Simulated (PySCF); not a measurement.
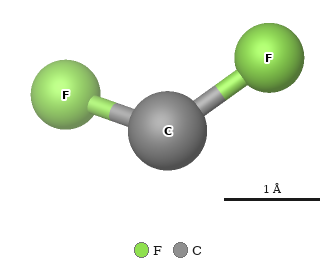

Fig. 1: The structure (ball-and-stick view, seen at a tilt). Bond lengths as drawn: C–F 1.32 Å.

**Run report: CF2, energy and gradient calculation**

System: CF2, SMILES F[C]F.
Method: PBE0/STO-3G, RKS (PySCF 2.14.0).

The geometry comes from this level: GFN2-xTB.

Input file (input.py)
```python
from pyscf import gto, dft

mol = gto.M(
    atom='F 0.396940 1.032800 0.332770; C 0.326820 -0.272180 0.149730; F -0.723760 -0.760620 -0.482500',
    verbose=4,
    basis='sto-3g',
    max_memory=1860,
)

calc0 = dft.RKS(mol)
calc0.xc = 'pbe0'
calc0.conv_tol = 1e-10
calc0.grids.level = 5
calc0.kernel()
if not calc0.converged:
    calc0 = calc0.newton().run(calc0.mo_coeff, calc0.mo_occ)

etot = calc0.e_tot
print('Final energy', etot)
grad = calc0.nuc_grad_method().kernel()
calc0.analyze()
```

Hardware: 1 thread of Intel Xeon @ 2.50GHz (Skylake/Cascade Lake), 189 GiB of memory available, shared host.

Command:
```bash
OMP_NUM_THREADS=1 python input.py
```

The program's output
```
PySCF version 2.14.0

[INPUT] num. atoms = 3
[INPUT] num. electrons = 24
[INPUT] charge = 0
[INPUT] spin (= nelec alpha-beta = 2S) = 0
[INPUT] symmetry False subgroup None
[INPUT] Mole.unit = angstrom
[INPUT] Symbol           X                Y                Z      unit          X                Y                Z       unit  Magmom
[INPUT]  1 F      0.396940000000   1.032800000000   0.332770000000 AA    0.750107887885   1.951709141451   0.628844162472 Bohr   0.0
[INPUT]  2 C      0.326820000000  -0.272180000000   0.149730000000 AA    0.617600292030  -0.514345656584   0.282948692631 Bohr   0.0
[INPUT]  3 F     -0.723760000000  -0.760620000000  -0.482500000000 AA   -1.367708179915  -1.437363484867  -0.911792855103 Bohr   0.0

nuclear repulsion = 62.2167725375742
number of shells = 9
number of NR pGTOs = 45
number of NR cGTOs = 15
basis = sto-3g
ecp = {}

******** <class 'pyscf.dft.rks.RKS'> ********
method = RKS
initial guess = minao
damping factor = 0
level_shift factor = 0
DIIS = <class 'pyscf.scf.diis.CDIIS'>
diis_start_cycle = 1
diis_space = 8
diis_damp = 0
SCF conv_tol = 1e-10
SCF conv_tol_grad = None
SCF max_cycles = 50
direct_scf = True
direct_scf_tol = 1e-13
XC library pyscf.dft.libxc version 7.0.0
    S. Lehtola, C. Steigemann, M. J.T. Oliveira, and M. A.L. Marques.,  SoftwareX 7, 1–5 (2018)
XC functionals = pbe0
radial grids:
    Treutler-Ahlrichs [JCP 102, 346 (1995); DOI:10.1063/1.469408] (M4) radial grids

becke partition: Becke, JCP 88, 2547 (1988); DOI:10.1063/1.454033
pruning grids: <function nwchem_prune>
grids dens level: 5
symmetrized grids: False
atomic radii adjust function: <function treutler_atomic_radii_adjust>
small_rho_cutoff = 0
Set gradient conv threshold to 1e-05
Initial guess from minao.
tot grids = 130736
init E= -234.40122787063
  HOMO = -0.205278671925335  LUMO = -0.0198180911843646  gap/eV = 5.04664
cycle= 1 E= -234.047727801973  delta_E= 0.354  |g|= 0.456  |ddm|= 2.33
  HOMO = -0.133493568447996  LUMO = 0.0343485810000727  gap/eV = 4.56722
cycle= 2 E= -233.987560735127  delta_E= 0.0602  |g|= 0.673  |ddm|= 1.27
  HOMO = -0.118921654907953  LUMO = 0.0709230567673193  gap/eV = 5.16594
cycle= 3 E= -234.122845594885  delta_E= -0.135  |g|= 0.00567  |ddm|= 0.707
  HOMO = -0.120047874247133  LUMO = 0.0736869651494904  gap/eV = 5.27179
cycle= 4 E= -234.122856627753  delta_E= -1.1e-05  |g|= 0.000556  |ddm|= 0.00835
  HOMO = -0.120129089053837  LUMO = 0.073682542738324  gap/eV = 5.27388
cycle= 5 E= -234.122856542212  delta_E= 8.55e-08  |g|= 0.000763  |ddm|= 0.00172
  HOMO = -0.120135067749093  LUMO = 0.0736821112133097  gap/eV = 5.27403
cycle= 6 E= -234.122856739921  delta_E= -1.98e-07  |g|= 1.06e-05  |ddm|= 0.00102
  HOMO = -0.120134853915879  LUMO = 0.0736824483413595  gap/eV = 5.27404
cycle= 7 E= -234.122856739976  delta_E= -5.48e-11  |g|= 5.74e-07  |ddm|= 2.39e-05
  HOMO = -0.120134766466382  LUMO = 0.073682506651988  gap/eV = 5.27404
Extra cycle  E= -234.122856739976  delta_E= -4.55e-13  |g|= 5.82e-07  |ddm|= 1.53e-06
converged SCF energy = -234.122856739976
Final energy -234.1228567399761

******** <class 'pyscf.grad.rks.Gradients'> for <class 'pyscf.dft.rks.RKS'> ********
unit = Eh/Bohr
grid_response = False
--------------- RKS gradients ---------------
         x                y                z
0 F     0.0407207752    -0.0382176990     0.0181797967
1 C    -0.0847886557     0.0708626421    -0.0388175717
2 F     0.0440715425    -0.0326457393     0.0206420366
----------------------------------------------
**** SCF Summaries ****
Total Energy =                        -234.122856739976100
Nuclear Repulsion Energy =              62.216772537574236
One-electron Energy =                 -450.215736192966688
Two-electron Energy =                  153.876106915416386
Two-electron Coulomb Energy =          180.108051831048385
DFT Exchange-Correlation Energy =      -26.231944915631992
HOMO-LUMO gap [eV] =                     5.274036636167744
**** MO energy ****
MO #1   energy= -24.5580963619998  occ= 2
MO #2   energy= -24.5578903236156  occ= 2
MO #3   energy= -10.0721521706663  occ= 2
MO #4   energy= -1.24214564249574  occ= 2
MO #5   energy= -1.1869524424736   occ= 2
MO #6   energy= -0.572669494647478 occ= 2
MO #7   energy= -0.451025733185562 occ= 2
MO #8   energy= -0.401881299354884 occ= 2
MO #9   energy= -0.378382733590154 occ= 2
MO #10  energy= -0.309607902351927 occ= 2
MO #11  energy= -0.302172109646351 occ= 2
MO #12  energy= -0.120134766466382 occ= 2
MO #13  energy= 0.073682506651988  occ= 0
MO #14  energy= 0.340474233708461  occ= 0
MO #15  energy= 0.461048691990644  occ= 0
 ** Mulliken pop on meta-lowdin orthogonal AOs  **
 ** Mulliken pop  **
pop of  0 F 1s            1.99995
pop of  0 F 2s            1.87539
pop of  0 F 2px           1.87736
pop of  0 F 2py           1.46570
pop of  0 F 2pz           1.75798
pop of  1 C 1s            1.99987
pop of  1 C 2s            1.66650
pop of  1 C 2px           0.90054
pop of  1 C 2py           0.84615
pop of  1 C 2pz           0.63404
pop of  2 F 1s            1.99995
pop of  2 F 2s            1.87549
pop of  2 F 2px           1.60428
pop of  2 F 2py           1.82978
pop of  2 F 2pz           1.66702
 ** Mulliken atomic charges  **
charge of    0F =      0.02362
charge of    1C =     -0.04710
charge of    2F =      0.02348
Dipole moment(X, Y, Z, Debye): -1.04980,  0.87553, -0.48082
```

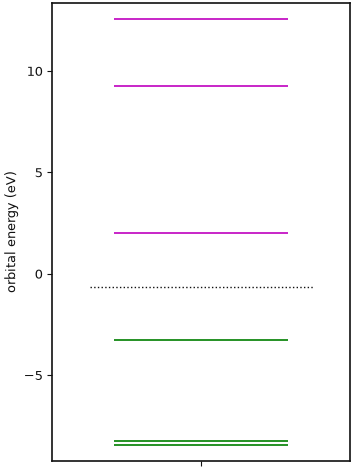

Fig. 2: Orbital energies near the frontier; the dotted line parts filled from empty levels, and levels within 0.02 eV of each other stand side by side. Highest filled −3.27 eV, lowest empty 2.00 eV, 5.27 eV apart.

Summary

```json
{"quantity": "outcome", "value": "converged"}
{"quantity": "total energy", "value": "−234.122857 hartree"}
{"quantity": "basis functions", "value": "15"}
{"quantity": "largest force", "value": "6.023 eV/Å"}
{"quantity": "HOMO", "value": "−3.27 eV"}
{"quantity": "LUMO", "value": "2.01 eV"}
{"quantity": "dipole moment", "value": "1.45 D"}
{"quantity": "wall time", "value": "7.6 s"}
{"quantity": "peak memory", "value": "0.26 GiB"}
```
